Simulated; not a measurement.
**Sb_S in ZnS (F-43m), charge −1**

How does the lattice of ZnS (F-43m) respond to Sb_S at charge −1, and which states lie at the filling edge? The model is a cell of 54 host atoms with 1 S taken out and 1 Sb put in.

Program: an electronic-structure code. Level of theory: plane-wave PAW DFT, r2SCAN; relaxation and single points of a defect supercell at fixed charge in a uniform background. Results are calculated unless marked as measured.

## 1. Starting point

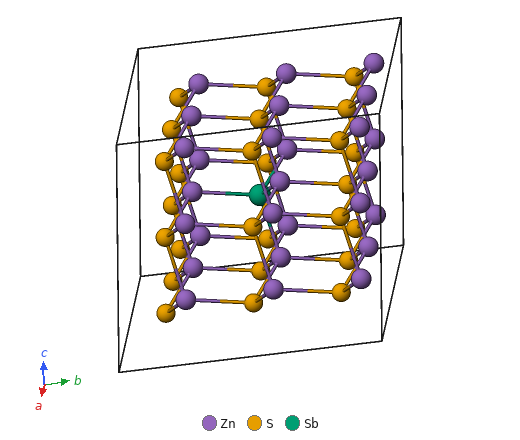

The starting structure, seen slightly off an axis (zinc purple, sulfur orange, antimony teal).

The cell holds 54 atoms: 27 Zn, 26 S and 1 Sb. Its edges and angles: a = 11.435 Å, b = 11.435 Å, c = 11.435 Å, α = 60.0°, β = 60.0°, γ = 60.0°. It derives from ZnS (space group F-43m). Nearest the centre at fractional (0.250, 0.583, 0.583): Sb10 at 0.00 Å, Zn35 at 2.33 Å, Zn17 at 2.33 Å, Zn29 at 2.33 Å, Zn33 at 2.33 Å, S16 at 3.81 Å, S12 at 3.81 Å, S52 at 3.81 Å. The cell carries charge −1.

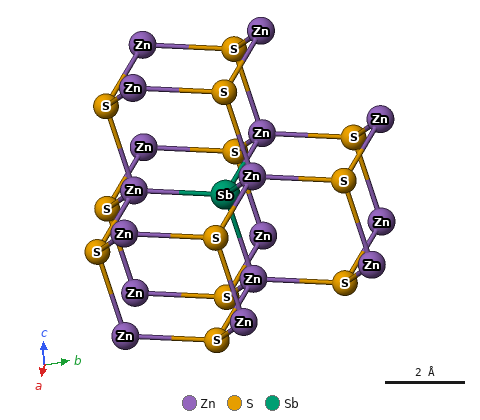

The atoms within 5 Å of the centre.

Coordinates:

```xyz
54
Lattice="0.0000 8.0855 8.0855 8.0855 0.0000 8.0855 8.0855 8.0855 0.0000" Properties=species:S:1:pos:R:3 pbc="T T T"
Zn    0.0000    0.0000    0.0000
S     4.0427    4.0427    4.0427
Zn    2.6952    2.6952    0.0000
S     6.7379    6.7379    4.0427
Zn    5.3903    5.3903    0.0000
S     9.4331    9.4331    4.0427
Zn    2.6952    0.0000    2.6952
S     6.7379    4.0427    6.7379
Zn    5.3903    2.6952    2.6952
Sb    9.4331    6.7379    6.7379
Zn    8.0855    5.3903    2.6952
S    12.1282    9.4331    6.7379
Zn    5.3903    0.0000    5.3903
S     9.4331    4.0427    9.4331
Zn    8.0855    2.6952    5.3903
S    12.1282    6.7379    9.4331
Zn   10.7806    5.3903    5.3903
S    14.8234    9.4331    9.4331
Zn    0.0000    2.6952    2.6952
S     4.0427    6.7379    6.7379
Zn    2.6952    5.3903    2.6952
S     6.7379    9.4331    6.7379
Zn    5.3903    8.0855    2.6952
S     9.4331   12.1282    6.7379
Zn    2.6952    2.6952    5.3903
S     6.7379    6.7379    9.4331
Zn    5.3903    5.3903    5.3903
S     9.4331    9.4331    9.4331
Zn    8.0855    8.0855    5.3903
S    12.1282   12.1282    9.4331
Zn    5.3903    2.6952    8.0855
S     9.4331    6.7379   12.1282
Zn    8.0855    5.3903    8.0855
S    12.1282    9.4331   12.1282
Zn   10.7806    8.0855    8.0855
S    14.8234   12.1282   12.1282
Zn    0.0000    5.3903    5.3903
S     4.0427    9.4331    9.4331
Zn    2.6952    8.0855    5.3903
S     6.7379   12.1282    9.4331
Zn    5.3903   10.7806    5.3903
S     9.4331   14.8234    9.4331
Zn    2.6952    5.3903    8.0855
S     6.7379    9.4331   12.1282
Zn    5.3903    8.0855    8.0855
S     9.4331   12.1282   12.1282
Zn    8.0855   10.7806    8.0855
S    12.1282   14.8234   12.1282
Zn    5.3903    5.3903   10.7806
S     9.4331    9.4331   14.8234
Zn    8.0855    8.0855   10.7806
S    12.1282   12.1282   14.8234
Zn   10.7806   10.7806   10.7806
S    14.8234   14.8234   14.8234
```

Known beforehand: the electronic dielectric constant, 6.09, and the static one, 9.21, computed on the host (DFPT, PBEsol, on the r2SCAN cell), and a cell off the functional's own equilibrium shifts the ionic part.

The cell's shortest repeat is 11.4 Å.

## 2. Relaxation, r2SCAN

Each atom starts 0.05 Å or so off its site in a random direction: a symmetric start keeps its symmetry, and would miss off-centre moves and Jahn–Teller distortions. Forces are taken at one point at (¼, ¼, ¼). The cell holds 1 electron more than the neutral one, with a uniform background that keeps it neutral on the whole.

Input file qm1.relax/input.yaml:

```yaml
crystal:
  lattice:
    - [0.0, 2.69516123, 2.69516123]
    - [2.69516123, 0.0, 2.69516123]
    - [2.69516123, 2.69516123, 0.0]
  atoms:
    - { symbol: Zn, position: [0.0, 0.0, 0.0] }
    - { symbol: S, position: [0.75, 0.75, 0.75] }
  supercell: [3, 3, 3]
  defects: [{ substitution: { at: 9, symbol: Sb } }]
total_charge: -1
basis:
  ecutwfc: 500
  xc_grid: 2
hamiltonian:
  xc: r2scan
  pseudopotentials: { kind: paw, paw: { folder: soft_1 } }
kpoints:
  mp_grid: { grid: [1, 1, 1], shift: [0.25, 0.25, 0.25] }
scf:
  occupations: { method: fixed }
  max_iter: 60
output:
  forces: true
  charged_corrections: { epsilon: 6.09, static_epsilon: 9.21 }
relax:
  f_tol: 0.02
  max_steps: 80
  random_displacement: { amplitude: 0.05, seed: 7907 }
checkpoint:
  write: "../qm1.relax.run"
  compress: false
  write_wavefunctions: true
  write_every: 100000
```

The run is started by

```sh
$ dft run input.yaml --threads 4 --pin off --max-ram 15073MiB --backend cpu --events-out ev --progress --plain --runs-dir out
```

Numbers of over 12 decimals in the logs are rounded to 6 here.

The log of the run:

```text
[... repeated set-up lines and file paths are left out, and long positions are rounded to six places ...]
Engine: dft, aarch64-unknown-linux-gnu
Pseudopotentials: kind: paw
Pseudopotential: Zn, paw, valence charge 12, recommended cutoff 500 eV (meta_gga), soft_1/Zn.paw
Pseudopotential: S, paw, valence charge 6, recommended cutoff 500 eV (meta_gga), soft_1/S.paw
Pseudopotential: Sb, paw, valence charge 15, recommended cutoff 500 eV (meta_gga), soft_1/Sb.paw
Functional definition: r2SCAN
  parameter k0 = 0.174
  parameter k1 = 0.065
  parameter a1 = 4.9479
  exchange = r2scan_x(k0 = k0, k1 = k1, a1 = a1)
  correlation = r2scan_c
Crystal: 54 atoms, lattice volume = 1057.178 Å³
Basis set: ecut = 500 eV, 26813 PW (Γ), exchange–correlation on 180×180×180 points (8 copies of the dense FFT grid, shifted against one another)
Bands: 302, of which v1, the nominal top of the filled ones, is band 248 counted from 1 (247 counted from 0)
Symmetry: 1 space group operations
k-points: 1
Non-local potential: Zn, projectors of the file, l = 0: 2, l = 1: 2, l = 2: 3, l = 3: 1
Non-local potential: S, projectors of the file, l = 0: 2, l = 1: 2, l = 2: 1
Non-local potential: Sb, projectors of the file, l = 0: 2, l = 1: 2, l = 2: 2, l = 3: 1
PAW form: soft (Blöchl's): semilocal exchange-correlation on the pseudo side does not see the compensation charge
PAW frozen core: Zn, regenerated for the run's functional (the file was generated under x = pbe(κ = 0.804, μ = 0.219515), c = pbe(β = 0.066725))
PAW frozen core: S, regenerated for the run's functional (the file was generated under x = pbe(κ = 0.804, μ = 0.219515), c = pbe(β = 0.066725))
PAW frozen core: Sb, regenerated for the run's functional (the file was generated under x = pbe(κ = 0.804, μ = 0.219515), c = pbe(β = 0.066725))
PAW one-centre angular grid: Zn, 590 points (default); XC on 160 Gauss nodes
PAW one-centre angular grid: S, 302 points (default); XC on 160 Gauss nodes
PAW one-centre angular grid: Sb, 590 points (default); XC on 160 Gauss nodes
Initial density: superposition of atomic densities (chi_scale 0.1, normalization cell, long waves kept (reshape's long-wave potential 0.14 eV rms))
Initial wavefunctions: pseudopotential atomic-orbital guess
Functional: x = r2scan, c = r2scan; τ floored in thin density (d = 2e-4 eV/Å³)
SCF iter   1: F=—  HF=-119883.509625 eV  |F-HF|=—  |Δ(HF+E_count)|=         —  Δρ=4.57e-2  dr2=1.69e1  dr2_τ=4.73e-1  ethr=3.10e-3  ⟨swp⟩=5.0  Hψ=1344  notcnv=0  defer=51
preconditioner: auto → Resta (q_TF=auto, 2.405 Å⁻¹)  ε∞=5.6  [insulator: Δε(μ)=3.191 eV  Ē_g=11.788 eV  n_scr=258 (ndim 8)  ℏωp=25.2 eV  f_vac=0.000  ε∞_Penn≈5.6]
SCF iter   2: F=—  HF=-119882.474605 eV  |F-HF|=—  |Δ(HF+E_count)|=    1.04e0  Δρ=1.93e-2  dr2=4.77e0  dr2_τ=3.43e-2  ethr=3.10e-3  ⟨swp⟩=2.0  Hψ=483  notcnv=0  defer=51
SCF iter   3: F=—  HF=-119882.535065 eV  |F-HF|=—  |Δ(HF+E_count)|=   6.05e-2  Δρ=1.37e-2  dr2=1.38e0  dr2_τ=1.57e-2  ethr=9.61e-4  ⟨swp⟩=3.0  Hψ=553  notcnv=0  defer=52
SCF iter   4: F=—  HF=-119882.166847 eV  |F-HF|=—  |Δ(HF+E_count)|=   3.68e-1  Δρ=3.21e-3  dr2=8.89e-2  dr2_τ=1.13e-3  ethr=2.78e-4  ⟨swp⟩=2.0  Hψ=556  notcnv=0  defer=52
SCF iter   5: F=—  HF=-119882.184004 eV  |F-HF|=—  |Δ(HF+E_count)|=   1.72e-2  Δρ=7.84e-4  dr2=5.94e-3  dr2_τ=4.15e-4  ethr=1.79e-5  ⟨swp⟩=3.0  Hψ=480  notcnv=0  defer=52
SCF iter   6: F=—  HF=-119882.185364 eV  |F-HF|=—  |Δ(HF+E_count)|=   1.36e-3  Δρ=5.94e-4  dr2=2.40e-3  dr2_τ=3.36e-5  ethr=1.20e-6  ⟨swp⟩=2.0  Hψ=552  notcnv=0  defer=52
SCF iter   7: F=—  HF=-119882.184661 eV  |F-HF|=—  |Δ(HF+E_count)|=   7.03e-4  Δρ=1.94e-4  dr2=3.75e-4  dr2_τ=4.46e-6  ethr=4.84e-7  ⟨swp⟩=2.0  Hψ=473  notcnv=0  defer=52
SCF iter   8: F=—  HF=-119882.184782 eV  |F-HF|=—  |Δ(HF+E_count)|=   1.21e-4  Δρ=4.48e-5  dr2=3.13e-5  dr2_τ=4.84e-7  ethr=7.56e-8  ⟨swp⟩=2.0  Hψ=504  notcnv=0  defer=52
SCF iter   9: F=-119882.184786 eV  HF=-119882.184787 eV  |F-HF|=6.15e-7  |Δ(HF+E_count)|=   5.36e-6  Δρ=2.29e-5  dr2=4.19e-6  dr2_τ=4.81e-8  ethr=2.02e-9  ⟨swp⟩=5.0  Hψ=1267  notcnv=0
SCF 1 converged in 9 iterations: F = -119882.184786 eV  dr2 = 4.19e-6
  greatest PAW one-centre occupation: 0.994 electrons in one spin orbital (limit 2), on the Sb atom at site 9 (counted from 0), in its partial waves of l = 2
relax step   1: F+E_penalty+E_count = -119882.18478650 eV  Δ(F+E_penalty+E_count) = +0.000e0 eV  max|allowed force component| = 1.545e0 eV/Å  Δτ_max = 0.0000 Å  (9 SCF iters, dr2 threshold 1.00e-5 eV, accepted)
[... the SCF cycles and remarks between the steps are left out from here to the last step ...]
relax step   2: F+E_penalty+E_count = -119883.17167324 eV  Δ(F+E_penalty+E_count) = -9.869e-1 eV  max|allowed force component| = 3.627e-1 eV/Å  Δτ_max = 0.1501 Å  (6 SCF iters, dr2 threshold 1.00e-4 eV, accepted)
relax step   3: F+E_penalty+E_count = -119883.33744501 eV  Δ(F+E_penalty+E_count) = -1.658e-1 eV  max|allowed force component| = 5.943e-2 eV/Å  Δτ_max = 0.0506 Å  (6 SCF iters, dr2 threshold 8.22e-6 eV, accepted)
SCF iter   1: F=—  HF=-119883.330128 eV  |F-HF|=—  |Δ(HF+E_count)|=         —  Δρ=5.23e-4  dr2=1.83e-3  dr2_τ=9.12e-3  ethr=6.18e-6  ⟨swp⟩=6.0  Hψ=819  notcnv=0  defer=52
SCF iter   2: F=—  HF=-119883.338607 eV  |F-HF|=—  |Δ(HF+E_count)|=   8.48e-3  Δρ=2.98e-4  dr2=4.23e-4  dr2_τ=1.24e-5  ethr=3.69e-7  ⟨swp⟩=3.0  Hψ=796  notcnv=0  defer=52
SCF iter   3: F=—  HF=-119883.338766 eV  |F-HF|=—  |Δ(HF+E_count)|=   1.58e-4  Δρ=1.12e-4  dr2=7.82e-5  dr2_τ=1.83e-6  ethr=8.53e-8  ⟨swp⟩=2.0  Hψ=474  notcnv=0  defer=52
SCF iter   4: F=—  HF=-119883.339447 eV  |F-HF|=—  |Δ(HF+E_count)|=   6.82e-4  Δρ=5.15e-5  dr2=1.58e-5  dr2_τ=1.55e-7  ethr=1.58e-8  ⟨swp⟩=2.0  Hψ=491  notcnv=0  defer=48
SCF iter   5: F=—  HF=-119883.339441 eV  |F-HF|=—  |Δ(HF+E_count)|=   6.44e-6  Δρ=1.22e-5  dr2=2.09e-6  dr2_τ=3.23e-8  ethr=3.18e-9  ⟨swp⟩=2.0  Hψ=474  notcnv=0  defer=48
SCF iter   6: F=-119883.339441 eV  HF=-119883.339441 eV  |F-HF|=1.43e-8  |Δ(HF+E_count)|=   4.75e-7  Δρ=2.43e-6  dr2=8.05e-8  dr2_τ=2.17e-9  ethr=2.02e-11  ⟨swp⟩=4.0  Hψ=1519  notcnv=0
SCF 4 converged in 6 iterations: F = -119883.339441 eV  dr2 = 8.05e-8
relax step   4: F+E_penalty+E_count = -119883.33944134 eV  Δ(F+E_penalty+E_count) = -1.996e-3 eV  max|allowed force component| = 1.452e-2 eV/Å  Δτ_max = 0.0118 Å  (6 SCF iters, accepted)
NSCF: frozen V_eff on 1 k-points
the band table was solved once a step of the walk had ended and its energy, with any forces and stress, was formed, with the checks that follow a solve (1314 applications of the Hamiltonian). They found nothing against the state; [...]
iter 1 solved again at ethr=1.63e-11 eV; its pass at ethr=3.10e-3 eV (dr2=8.07e-8 eV) is discarded
SCF iter   1: F=—  HF=-119883.339441 eV  |F-HF|=—  |Δ(HF+E_count)|=         —  Δρ=2.43e-6  dr2=8.05e-8  dr2_τ=2.17e-9  ethr=1.63e-11  ⟨swp⟩=1.0  Hψ=841  notcnv=0
SCF iter   2: F=-119883.339441 eV  HF=-119883.339441 eV  |F-HF|=8.25e-9  |Δ(HF+E_count)|=   1.90e-8  Δρ=1.65e-6  dr2=4.00e-8  dr2_τ=3.32e-10  ethr=1.62e-11  ⟨swp⟩=4.0  Hψ=1017  notcnv=0
SCF 5 converged in 2 iterations: F = -119883.339441 eV  dr2 = 4.00e-8
NSCF: frozen V_eff on 1 k-points
the band table was solved once a step of the walk had ended and its energy, with any forces and stress, was formed, with the checks that follow a solve (927 applications of the Hamiltonian). They found nothing against the state; [...]
SCF converged after 2 iterations
Free energy (F): -119883.339441 eV
Harris-Foulkes:  -119883.339441 eV  (|F-HF|=8.25e-9)
Internal energy: -119883.339441 eV  (E = F + TS)
E sigma→0 (E₀):  -119883.339441 eV
Fermi energy:    6.832187 eV
--- Per-component energies (eV) ---
  E_band       = -144.740288
  E_kinetic    = 6894.878505
  E_local      = -62874.257659  (includes V_loc(G=0)·N_el)
  E_nonlocal   = 23602.130747
  E_hartree    = 24145.501866
  E_xc         = -4178.854977
  E_vxc        = -3820.961354  (∫ρ·V_xc dr)
  E_paw        = -72356.844145  (= ΣΔE_a)
  E_vpaw       = -12424.047513  (= ΣTr[D̂ρ^β])
  E_aug_tail   = 0.001917  (compensation charges beyond the density's cutoff)
  E_vtau       = 186.509255  (kinetic-family band-sum trace: ∫τ·v_τ [+ j·A + Jᵃ·Aᵃ] dr)
  E_ewald      = -35108.617161
  E_core_change = -7.278533  (= ΣΔE_core)
  E_smearing   = -0.000000  (= −TS)
  E_closure    = -0.000000  (closes the sum)
  E_deformation_potential = -12.125474  (in the stress; not in F)
  Σ components = -119883.339441   (vs F -119883.339441, Δ=0.00e0)
--- Forces (eV/Å), atoms counted from 1 ---
  atom   1  Zn    -0.00334454     0.00107241    -0.00189001
  atom   2  S      0.00309560    -0.00050229     0.00410353
  [... 7 atoms left out ...]
  atom  10  Sb     0.00564602    -0.01223372     0.01011973
  [... 1 atom left out ...]
  atom  12  S      0.00329034     0.00454192     0.00438252
  [... 3 atoms left out ...]
  atom  16  S     -0.00594755    -0.00147954    -0.00471516
  atom  17  Zn    -0.01163925    -0.00986347     0.00377753
  [... 10 atoms left out ...]
  atom  28  S      0.00185417    -0.00267613    -0.00513302
  atom  29  Zn    -0.00454593    -0.00194232    -0.01036455
  [... 3 atoms left out ...]
  atom  33  Zn     0.00490700    -0.00530428    -0.01410922
  [... 1 atom left out ...]
  atom  35  Zn    -0.00531746    -0.00501776    -0.00002743
  [... 12 atoms left out ...]
  atom  48  S      0.01234195     0.00517088    -0.01024160
  [... 3 atoms left out ...]
  atom  52  S     -0.00930686     0.00913545     0.00832093
  [... 2 atoms left out ...]
  max |Σ_I F_I| component: 1.44e-3 eV/Å
--- Charged-cell corrections in eV (Makov–Payne, q = -1.000 e, ε = 9.210) ---
  F (periodic)     = -119883.339441  (uncorrected; the corrections below are reported, never added to it)
  E_corr1          = +0.221642  (monopole, q²α_M/2εL)
  F Makov-Payne    = -119883.117799  (F + E_corr1; no measured alignment; for a localised charge, not one spread in a band: unchecked)
  no potential alignment in this run, which stands beside a crystal: run the host's input off dft write-host-input, and read the two finished runs by dft place-levels (neither reads a slab, a wire or a sheet, whose cell leaves a vacuum)
--- Band table (eV) ---
  k-point 0: bands = ["-20.6547", "-20.6382", "-20.6377", "-20.5993", [... 294 left out ...] "12.9716", "13.0549", "13.0558", "13.1155"]
--- Relaxed structure (4 steps of the walk, 4 accepted, 0 SCFs on fresh bases) ---
  F+E_penalty+E_count = -119883.33944134 eV   max|allowed force component| = 1.452e-2 eV/Å
  atoms:
    - { symbol: Zn, position: [0.000296, 0.000168, -0.000693] }
    - { symbol: S, position: [0.250493, 0.251039, 0.249999] }
    [... 7 atoms left out ...]
    - { symbol: Sb, position: [0.249558, 0.583336, 0.582477] }
    [... 1 atom left out ...]
    - { symbol: S, position: [0.249620, 0.583743, 0.920973] }
    [... 3 atoms left out ...]
    - { symbol: S, position: [0.249832, 0.922022, 0.582789] }
    - { symbol: Zn, position: [-0.013470, 0.671842, 0.671178] }
    [... 10 atoms left out ...]
    - { symbol: S, position: [0.587924, 0.583808, 0.582807] }
    - { symbol: Zn, position: [0.338222, 0.320447, 0.670707] }
    [... 3 atoms left out ...]
    - { symbol: Zn, position: [0.338247, 0.671901, 0.319413] }
    [... 1 atom left out ...]
    - { symbol: Zn, position: [0.336955, 0.671115, 0.670141] }
    [... 12 atoms left out ...]
    - { symbol: S, position: [0.911961, 0.583607, 0.922078] }
    [... 3 atoms left out ...]
    - { symbol: S, position: [0.911889, 0.923072, 0.582830] }
    [... 2 atoms left out ...]
```

Wall time 2 min (4 threads of Arm Neoverse V2, shared host); peak memory 2.9 GiB; 7.7 min of CPU time.

Step by step:

```csv
step,energy less that of the first step (eV),largest force component (eV/Å)
1,0.0000,1.5446
2,-0.9869,0.3627
3,-1.1527,0.0594
4,-1.1547,0.0145
```

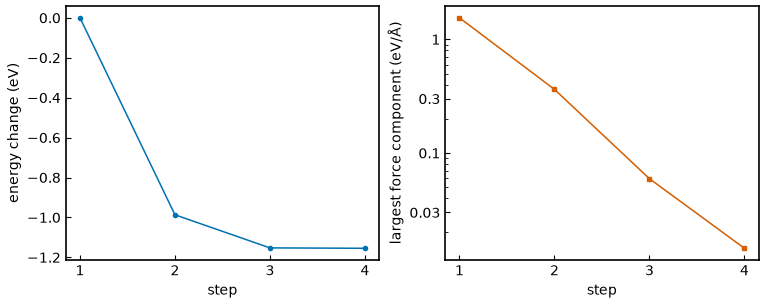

Energy and largest force along the relaxation.

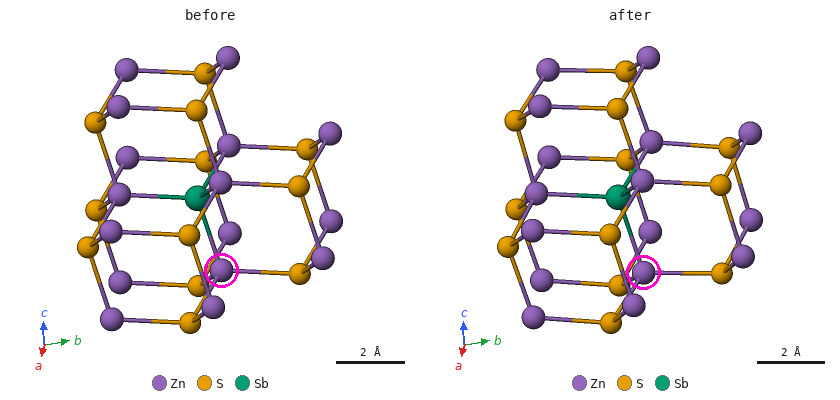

Before and after: the atoms that start within 5 Å of the centre. Zn33, which moves most, is ringed if it is among them.

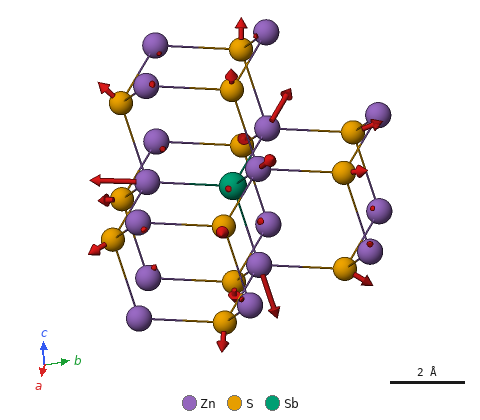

Displacements in the relaxation from the typed sites near the centre, exaggerated, the mean shift taken out; the longest in the cell stands for 0.13 Å.

The atoms that moved most (Å, from the sites as typed, ahead of the random displacement, the mean shift of all atoms taken out):

```csv
atom,dx,dy,dz,length
Zn33,-0.072,-0.070,0.077,0.127
Zn17,0.077,-0.070,-0.072,0.126
Zn29,-0.073,0.075,-0.069,0.126
Zn35,0.062,0.060,0.061,0.106
S14,0.007,-0.041,0.045,0.062
S22,-0.042,0.044,0.010,0.062
S52,0.046,-0.040,0.008,0.062
S26,-0.040,0.008,0.045,0.061
```

The largest force component ends at 0.0145 eV/Å, within the tolerance of 0.02 eV/Å. The energy fell by 1.15 eV, counted from the randomly displaced start.

Neighbours of Sb10 at the end:

```csv
atom,distance (Å)
Zn35,2.454
Zn29,2.454
Zn17,2.456
Zn33,2.456
S8,3.848
S46,3.850
S4,3.850
S6,3.870
S22,3.872
S26,3.872
S48,3.872
S14,3.873
S52,3.873
S12,3.873
S28,3.874
S16,3.876
```

(Part 1 of 2 ends here.)

[Logs are printed without paths, hosts, clocks, repeated set-up lines and the standing remarks that a program may print on its own settings, such as how far it seeks lower states.]

[Hosts, paths, dates, database ids (printed as entryN), source tags and the programs' standing remarks are cut or masked in the printed files.]

[A defect's name tells the site on which it was built; relaxed atoms can leave that site.]

[For some hosts the program warned that the k-mesh of the response run may be too coarse for force constants and the static dielectric constant; such warnings are not shown here.]
